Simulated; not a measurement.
**MgAsH2 (doublet): PBE, BLYP, r2SCAN, B97M-V, PBE0, B3LYP, wB97M-V, B2PLYP over vertical spin and charge gaps, def2-QZVPP**

How well do these functionals follow the top wave-function level for MgAsH2 (doublet) over vertical spin and charge gaps?

Method: def2-QZVPP, all electrons in the functionals, frozen cores in the correlation of double hybrids and RPA; program: unnamed code, Gaussian basis.

To be run: PBE, BLYP, r2SCAN, B97M-V, PBE0, B3LYP, wB97M-V, B2PLYP, at charge 0, doublet; charge 0, quartet; charge 1, singlet; charge 1, triplet.

8 further runs of the same task are left out: 8 set aside as unsound or not needed.

## (1) The system

The geometry is a PBE0/def2-TZVP stationary point (not a proven minimum). No spin-orbit coupling is included. The filled d shell of As may be among the frozen orbitals whatever the setting's name suggests; the logs give the count.

4 atoms, charge 0, spin multiplicity 2.

Atoms are counted from 1 here; the program's logs count them from 0.

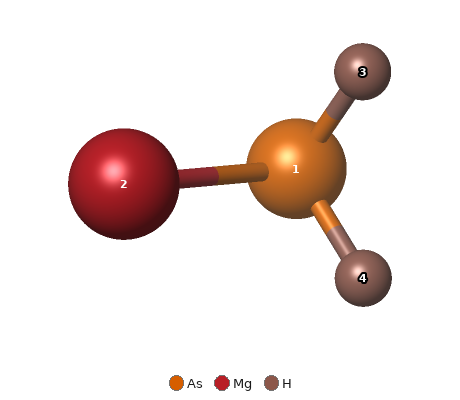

The structure; arsenic orange, magnesium red, hydrogen brown; atoms are numbered from 1 in the order of the file.

No dispersion term is added; B97M-V, wB97M-V hold VV10 nonlocal correlation. B3LYP takes the VWN-RPA correlation.

The geometry shown and the zero of energy belong to the point charge 0, doublet. The yardstick, RCCSD(T), and other wave-function levels (R restricted, U unrestricted, valence and pair active spaces) come from earlier runs.

## (2) PBE, charge 0, doublet

The input, in.yaml:

```yaml
crystal:
  periodic: [false, false, false]
  atoms:
    - {symbol: As, position_ang: [-0.034465, 0.000000, 0.627990]}
    - {symbol: Mg, position_ang: [0.020322, -0.000001, -1.981800]}
    - {symbol: H, position_ang: [1.035888, -1.090528, 0.554427]}
    - {symbol: H, position_ang: [1.035885, 1.090531, 0.554426]}
basis:
  gaussian: {orbitals: "def2-QZVPP.json"}
magnetization: {spin_polarized: true, initial_magnetization: 1}
hamiltonian: {xc: {name: PBE}}
output: {orbitals: {seedname: orbitals}}
```

Started as:

```
dft run in.yaml --threads 1 --pin off --events-out ev --progress --plain --max-ram 2393MiB
```

Log (excerpt; [...] marks lines left out):

```text
Functional definition: PBE
  name "PBE"
  cite "Perdew, Burke & Ernzerhof, Phys. Rev. Lett. 77, 3865 (1996) doi:10.1103/PhysRevLett.77.3865"
  parent pbe
[...]
991 factors; their error is unknown
[...]
mean field -66306.98021131 eV, -2436.7365782803 hartree, gradient 7.1e-6 eV, S^2 0.752926; 0 other end points of the search recorded, 0 dependent functions left out
reference -66306.98025712 eV, -2436.7365799638 hartree; 24, 23 occupied and 188, 189 virtual orbitals, 991 factors
Total energy: -66306.98025712 eV, -2436.7365799638 hartree
```

It took 6.5 s on 1 thread of Arm Neoverse V2, shared host; peak memory 0.28 GiB.

From the report: ⟨S²⟩ of the determinant 0.753 (pure doublet: 0.75).

## (3) PBE, charge 0, quartet

in.yaml: that of step 2 with these lines changed.

```diff
@@ -9,3 +9,3 @@
   gaussian: {orbitals: "def2-QZVPP.json"}
-magnetization: {spin_polarized: true, initial_magnetization: 1}
+magnetization: {spin_polarized: true, initial_magnetization: 3}
 hamiltonian: {xc: {name: PBE}}
```

The command is unchanged.

Log (excerpt; [...] marks lines left out):

```text
Functional definition: PBE
  name "PBE"
  cite "Perdew, Burke & Ernzerhof, Phys. Rev. Lett. 77, 3865 (1996) doi:10.1103/PhysRevLett.77.3865"
  parent pbe
[...]
991 factors; their error is unknown
[...]
mean field -66302.94848488 eV, -2436.5884150668 hartree, gradient 1.8e-6 eV, S^2 3.753512; 7 other end points of the search recorded, 0 dependent functions left out
reference -66302.94853649 eV, -2436.5884169632 hartree; 25, 22 occupied and 187, 190 virtual orbitals, 991 factors
Total energy: -66302.94853649 eV, -2436.5884169632 hartree
```

Wall time 34 s (1 thread of Arm Neoverse V2, shared host); peak memory 0.54 GiB.

From the report: ⟨S²⟩ of the determinant 3.754 (pure quartet: 3.75).

From charge 0, doublet: +389.0 kJ/mol.

## (4) PBE, charge 1, singlet

in.yaml: that of step 3 with these lines changed.

```diff
@@ -9,3 +9,4 @@
   gaussian: {orbitals: "def2-QZVPP.json"}
-magnetization: {spin_polarized: true, initial_magnetization: 3}
+total_charge: 1
+magnetization: {spin_polarized: true, initial_magnetization: 0}
 hamiltonian: {xc: {name: PBE}}
```

The command is unchanged.

Log (excerpt; [...] marks lines left out):

```text
Functional definition: PBE
  name "PBE"
  cite "Perdew, Burke & Ernzerhof, Phys. Rev. Lett. 77, 3865 (1996) doi:10.1103/PhysRevLett.77.3865"
  parent pbe
[...]
991 factors; their error is unknown
[...]
mean field -66300.34193703 eV, -2436.4926262001 hartree, gradient 6.2e-6 eV, S^2 0.000000; 1 other end points of the search recorded, 0 dependent functions left out
reference -66300.34197892 eV, -2436.4926277393 hartree; 23, 23 occupied and 189, 189 virtual orbitals, 991 factors
Total energy: -66300.34197892 eV, -2436.4926277393 hartree
```

It took 7.5 s on 1 thread of Arm Neoverse V2, shared host; peak memory 0.28 GiB.

From the report: ⟨S²⟩ of the determinant 0.000 (pure singlet: 0.00).

From charge 0, doublet: +640.5 kJ/mol.

## (5) PBE, charge 1, triplet

in.yaml: that of step 4 with these lines changed.

```diff
@@ -10,3 +10,3 @@
 total_charge: 1
-magnetization: {spin_polarized: true, initial_magnetization: 0}
+magnetization: {spin_polarized: true, initial_magnetization: 2}
 hamiltonian: {xc: {name: PBE}}
```

The command is unchanged.

Log (excerpt; [...] marks lines left out):

```text
Functional definition: PBE
  name "PBE"
  cite "Perdew, Burke & Ernzerhof, Phys. Rev. Lett. 77, 3865 (1996) doi:10.1103/PhysRevLett.77.3865"
  parent pbe
[...]
991 factors; their error is unknown
[...]
mean field -66298.30942114 eV, -2436.4179326189 hartree, gradient 6.2e-5 eV, S^2 2.004013; 2 other end points of the search recorded, 0 dependent functions left out
reference -66298.30946938 eV, -2436.4179343914 hartree; 24, 22 occupied and 188, 190 virtual orbitals, 991 factors
Total energy: -66298.30946938 eV, -2436.4179343914 hartree
```

It took 15 s on 1 thread of Arm Neoverse V2, shared host; peak memory 0.46 GiB.

From the report: ⟨S²⟩ of the determinant 2.004 (pure triplet: 2.00).

From charge 0, doublet: +836.6 kJ/mol.

## (6) BLYP, charge 0, doublet

in.yaml: that of step 5 with these lines changed.

```diff
@@ -9,5 +9,3 @@
   gaussian: {orbitals: "def2-QZVPP.json"}
-total_charge: 1
-magnetization: {spin_polarized: true, initial_magnetization: 2}
-hamiltonian: {xc: {name: PBE}}
-output: {orbitals: {seedname: orbitals}}
+magnetization: {spin_polarized: true, initial_magnetization: 1}
+hamiltonian: {xc: {name: BLYP}}
```

Same command.

Log (excerpt; [...] marks lines left out):

```text
Functional definition: BLYP
  name "BLYP"
  cite "Becke, Phys. Rev. A 38, 3098 (1988) doi:10.1103/PhysRevA.38.3098"
  cite "Lee, Yang & Parr, Phys. Rev. B 37, 785 (1988) doi:10.1103/PhysRevB.37.785"
[...]
991 factors; their error is unknown
[...]
mean field -66321.00573717 eV, -2437.2520068488 hartree, gradient 2.1e-5 eV, S^2 0.752487; 0 other end points of the search recorded, 0 dependent functions left out
reference -66321.00603646 eV, -2437.2520178473 hartree; 24, 23 occupied and 188, 189 virtual orbitals, 991 factors
Total energy: -66321.00603646 eV, -2437.2520178473 hartree
```

Wall time 8 s (1 thread of Arm Neoverse V2, shared host); peak memory 0.27 GiB.

From the report: ⟨S²⟩ of the determinant 0.752 (pure doublet: 0.75).

## (7) BLYP, charge 0, quartet

in.yaml: that of step 6 with these lines changed.

```diff
@@ -9,3 +9,3 @@
   gaussian: {orbitals: "def2-QZVPP.json"}
-magnetization: {spin_polarized: true, initial_magnetization: 1}
+magnetization: {spin_polarized: true, initial_magnetization: 3}
 hamiltonian: {xc: {name: BLYP}}
```

The command is unchanged.

Log (excerpt; [...] marks lines left out):

```text
Functional definition: BLYP
  name "BLYP"
  cite "Becke, Phys. Rev. A 38, 3098 (1988) doi:10.1103/PhysRevA.38.3098"
  cite "Lee, Yang & Parr, Phys. Rev. B 37, 785 (1988) doi:10.1103/PhysRevB.37.785"
[...]
991 factors; their error is unknown
[...]
mean field -66316.82301900 eV, -2437.0982947910 hartree, gradient 6.7e-6 eV, S^2 3.752373; 7 other end points of the search recorded, 0 dependent functions left out
reference -66316.82332825 eV, -2437.0983061560 hartree; 25, 22 occupied and 187, 190 virtual orbitals, 991 factors
Total energy: -66316.82332825 eV, -2437.0983061560 hartree
```

Run time: 44 s. Hardware: 1 thread of Arm Neoverse V2, shared host; peak memory 0.57 GiB.

From the report: ⟨S²⟩ of the determinant 3.752 (pure quartet: 3.75).

From charge 0, doublet: +403.6 kJ/mol.

## (8) BLYP, charge 1, singlet

in.yaml: that of step 7 with these lines changed.

```diff
@@ -9,3 +9,4 @@
   gaussian: {orbitals: "def2-QZVPP.json"}
-magnetization: {spin_polarized: true, initial_magnetization: 3}
+total_charge: 1
+magnetization: {spin_polarized: true, initial_magnetization: 0}
 hamiltonian: {xc: {name: BLYP}}
```

Same command.

Log (excerpt; [...] marks lines left out):

```text
Functional definition: BLYP
  name "BLYP"
  cite "Becke, Phys. Rev. A 38, 3098 (1988) doi:10.1103/PhysRevA.38.3098"
  cite "Lee, Yang & Parr, Phys. Rev. B 37, 785 (1988) doi:10.1103/PhysRevB.37.785"
[...]
991 factors; their error is unknown
[...]
mean field -66314.51343954 eV, -2437.0134193114 hartree, gradient 9.6e-6 eV, S^2 0.000000; 1 other end points of the search recorded, 0 dependent functions left out
reference -66314.51374162 eV, -2437.0134304126 hartree; 23, 23 occupied and 189, 189 virtual orbitals, 991 factors
Total energy: -66314.51374162 eV, -2437.0134304126 hartree
```

Run time: 9.5 s. Hardware: 1 thread of Arm Neoverse V2, shared host; peak memory 0.28 GiB.

From the report: ⟨S²⟩ of the determinant 0.000 (pure singlet: 0.00).

From charge 0, doublet: +626.4 kJ/mol.

## (9) BLYP, charge 1, triplet

in.yaml: that of step 8 with these lines changed.

```diff
@@ -10,3 +10,3 @@
 total_charge: 1
-magnetization: {spin_polarized: true, initial_magnetization: 0}
+magnetization: {spin_polarized: true, initial_magnetization: 2}
 hamiltonian: {xc: {name: BLYP}}
```

Launched as before.

Log (excerpt; [...] marks lines left out):

```text
Functional definition: BLYP
  name "BLYP"
  cite "Becke, Phys. Rev. A 38, 3098 (1988) doi:10.1103/PhysRevA.38.3098"
  cite "Lee, Yang & Parr, Phys. Rev. B 37, 785 (1988) doi:10.1103/PhysRevB.37.785"
[...]
991 factors; their error is unknown
[...]
mean field -66312.42735552 eV, -2436.9367571379 hartree, gradient 6.6e-5 eV, S^2 2.002703; 2 other end points of the search recorded, 0 dependent functions left out
reference -66312.42766190 eV, -2436.9367683968 hartree; 24, 22 occupied and 188, 190 virtual orbitals, 991 factors
Total energy: -66312.42766190 eV, -2436.9367683968 hartree
```

It took 17 s on 1 thread of Arm Neoverse V2, shared host; peak memory 0.46 GiB.

From the report: ⟨S²⟩ of the determinant 2.003 (pure triplet: 2.00).

From charge 0, doublet: +827.7 kJ/mol.

## (10) r2SCAN, charge 0, doublet

in.yaml: that of step 9 with these lines changed.

```diff
@@ -9,4 +9,3 @@
   gaussian: {orbitals: "def2-QZVPP.json"}
-total_charge: 1
-magnetization: {spin_polarized: true, initial_magnetization: 2}
-hamiltonian: {xc: {name: BLYP}}
+magnetization: {spin_polarized: true, initial_magnetization: 1}
+hamiltonian: {xc: {name: r2SCAN}}
```

Launched as before.

Log (excerpt; [...] marks lines left out):

```text
Functional definition: r2SCAN
  name "r2SCAN"
  cite "Furness, Kaplan, Ning, Perdew & Sun, J. Phys. Chem. Lett. 11, 8208 (2020) doi:10.1021/acs.jpclett.0c02405"
  cite "Furness, Kaplan, Ning, Perdew & Sun, J. Phys. Chem. Lett. 11, 9248 (2020) doi:10.1021/acs.jpclett.0c03077"
  parent r2scan
[...]
991 factors; their error is unknown
[...]
mean field -66318.49251035 eV, -2437.1596474666 hartree, gradient 4.4e-5 eV, S^2 0.757293; 0 other end points of the search recorded, 0 dependent functions left out
reference -66318.49253446 eV, -2437.1596483525 hartree; 24, 23 occupied and 188, 189 virtual orbitals, 991 factors
Total energy: -66318.49253446 eV, -2437.1596483525 hartree
```

Wall time 15 s (1 thread of Arm Neoverse V2, shared host); peak memory 0.32 GiB.

From the report: ⟨S²⟩ of the determinant 0.757 (pure doublet: 0.75).

## (11) r2SCAN, charge 0, quartet

in.yaml: that of step 10 with these lines changed.

```diff
@@ -9,3 +9,3 @@
   gaussian: {orbitals: "def2-QZVPP.json"}
-magnetization: {spin_polarized: true, initial_magnetization: 1}
+magnetization: {spin_polarized: true, initial_magnetization: 3}
 hamiltonian: {xc: {name: r2SCAN}}
```

The command is unchanged.

Log (excerpt; [...] marks lines left out):

```text
Functional definition: r2SCAN
  name "r2SCAN"
  cite "Furness, Kaplan, Ning, Perdew & Sun, J. Phys. Chem. Lett. 11, 8208 (2020) doi:10.1021/acs.jpclett.0c02405"
  cite "Furness, Kaplan, Ning, Perdew & Sun, J. Phys. Chem. Lett. 11, 9248 (2020) doi:10.1021/acs.jpclett.0c03077"
  parent r2scan
[...]
991 factors; their error is unknown
[...]
mean field -66314.63367832 eV, -2437.0178380052 hartree, gradient 9.3e-6 eV, S^2 3.757582; 6 other end points of the search recorded, 0 dependent functions left out
reference -66314.63370690 eV, -2437.0178390553 hartree; 25, 22 occupied and 187, 190 virtual orbitals, 991 factors
Total energy: -66314.63370690 eV, -2437.0178390553 hartree
```

Wall time 77 s (1 thread of Arm Neoverse V2, shared host); peak memory 0.6 GiB.

From the report: ⟨S²⟩ of the determinant 3.758 (pure quartet: 3.75).

From charge 0, doublet: +372.3 kJ/mol.

## (12) r2SCAN, charge 1, singlet

in.yaml: that of step 11 with these lines changed.

```diff
@@ -9,3 +9,4 @@
   gaussian: {orbitals: "def2-QZVPP.json"}
-magnetization: {spin_polarized: true, initial_magnetization: 3}
+total_charge: 1
+magnetization: {spin_polarized: true, initial_magnetization: 0}
 hamiltonian: {xc: {name: r2SCAN}}
```

The command is unchanged.

Log (excerpt; [...] marks lines left out):

```text
Functional definition: r2SCAN
  name "r2SCAN"
  cite "Furness, Kaplan, Ning, Perdew & Sun, J. Phys. Chem. Lett. 11, 8208 (2020) doi:10.1021/acs.jpclett.0c02405"
  cite "Furness, Kaplan, Ning, Perdew & Sun, J. Phys. Chem. Lett. 11, 9248 (2020) doi:10.1021/acs.jpclett.0c03077"
  parent r2scan
[...]
991 factors; their error is unknown
[...]
mean field -66311.71382482 eV, -2436.9105353682 hartree, gradient 3.0e-6 eV, S^2 0.000000; 1 other end points of the search recorded, 0 dependent functions left out
reference -66311.71384167 eV, -2436.9105359874 hartree; 23, 23 occupied and 189, 189 virtual orbitals, 991 factors
Total energy: -66311.71384167 eV, -2436.9105359874 hartree
```

It took 36 s on 1 thread of Arm Neoverse V2, shared host; peak memory 0.53 GiB.

From the report: ⟨S²⟩ of the determinant 0.000 (pure singlet: 0.00).

From charge 0, doublet: +654.0 kJ/mol.

## (13) r2SCAN, charge 1, triplet

in.yaml: that of step 12 with these lines changed.

```diff
@@ -10,3 +10,3 @@
 total_charge: 1
-magnetization: {spin_polarized: true, initial_magnetization: 0}
+magnetization: {spin_polarized: true, initial_magnetization: 2}
 hamiltonian: {xc: {name: r2SCAN}}
```

Same command.

Log (excerpt; [...] marks lines left out):

```text
Functional definition: r2SCAN
  name "r2SCAN"
  cite "Furness, Kaplan, Ning, Perdew & Sun, J. Phys. Chem. Lett. 11, 8208 (2020) doi:10.1021/acs.jpclett.0c02405"
  cite "Furness, Kaplan, Ning, Perdew & Sun, J. Phys. Chem. Lett. 11, 9248 (2020) doi:10.1021/acs.jpclett.0c03077"
  parent r2scan
[...]
991 factors; their error is unknown
[...]
mean field -66309.96325298 eV, -2436.8462030397 hartree, gradient 1.8e-5 eV, S^2 2.008125; 2 other end points of the search recorded, 0 dependent functions left out
reference -66309.96327140 eV, -2436.8462037166 hartree; 24, 22 occupied and 188, 190 virtual orbitals, 991 factors
Total energy: -66309.96327140 eV, -2436.8462037166 hartree
```

Wall time 36 s (1 thread of Arm Neoverse V2, shared host); peak memory 0.51 GiB.

From the report: ⟨S²⟩ of the determinant 2.008 (pure triplet: 2.00).

From charge 0, doublet: +822.9 kJ/mol.

[end of part 1 of 3]
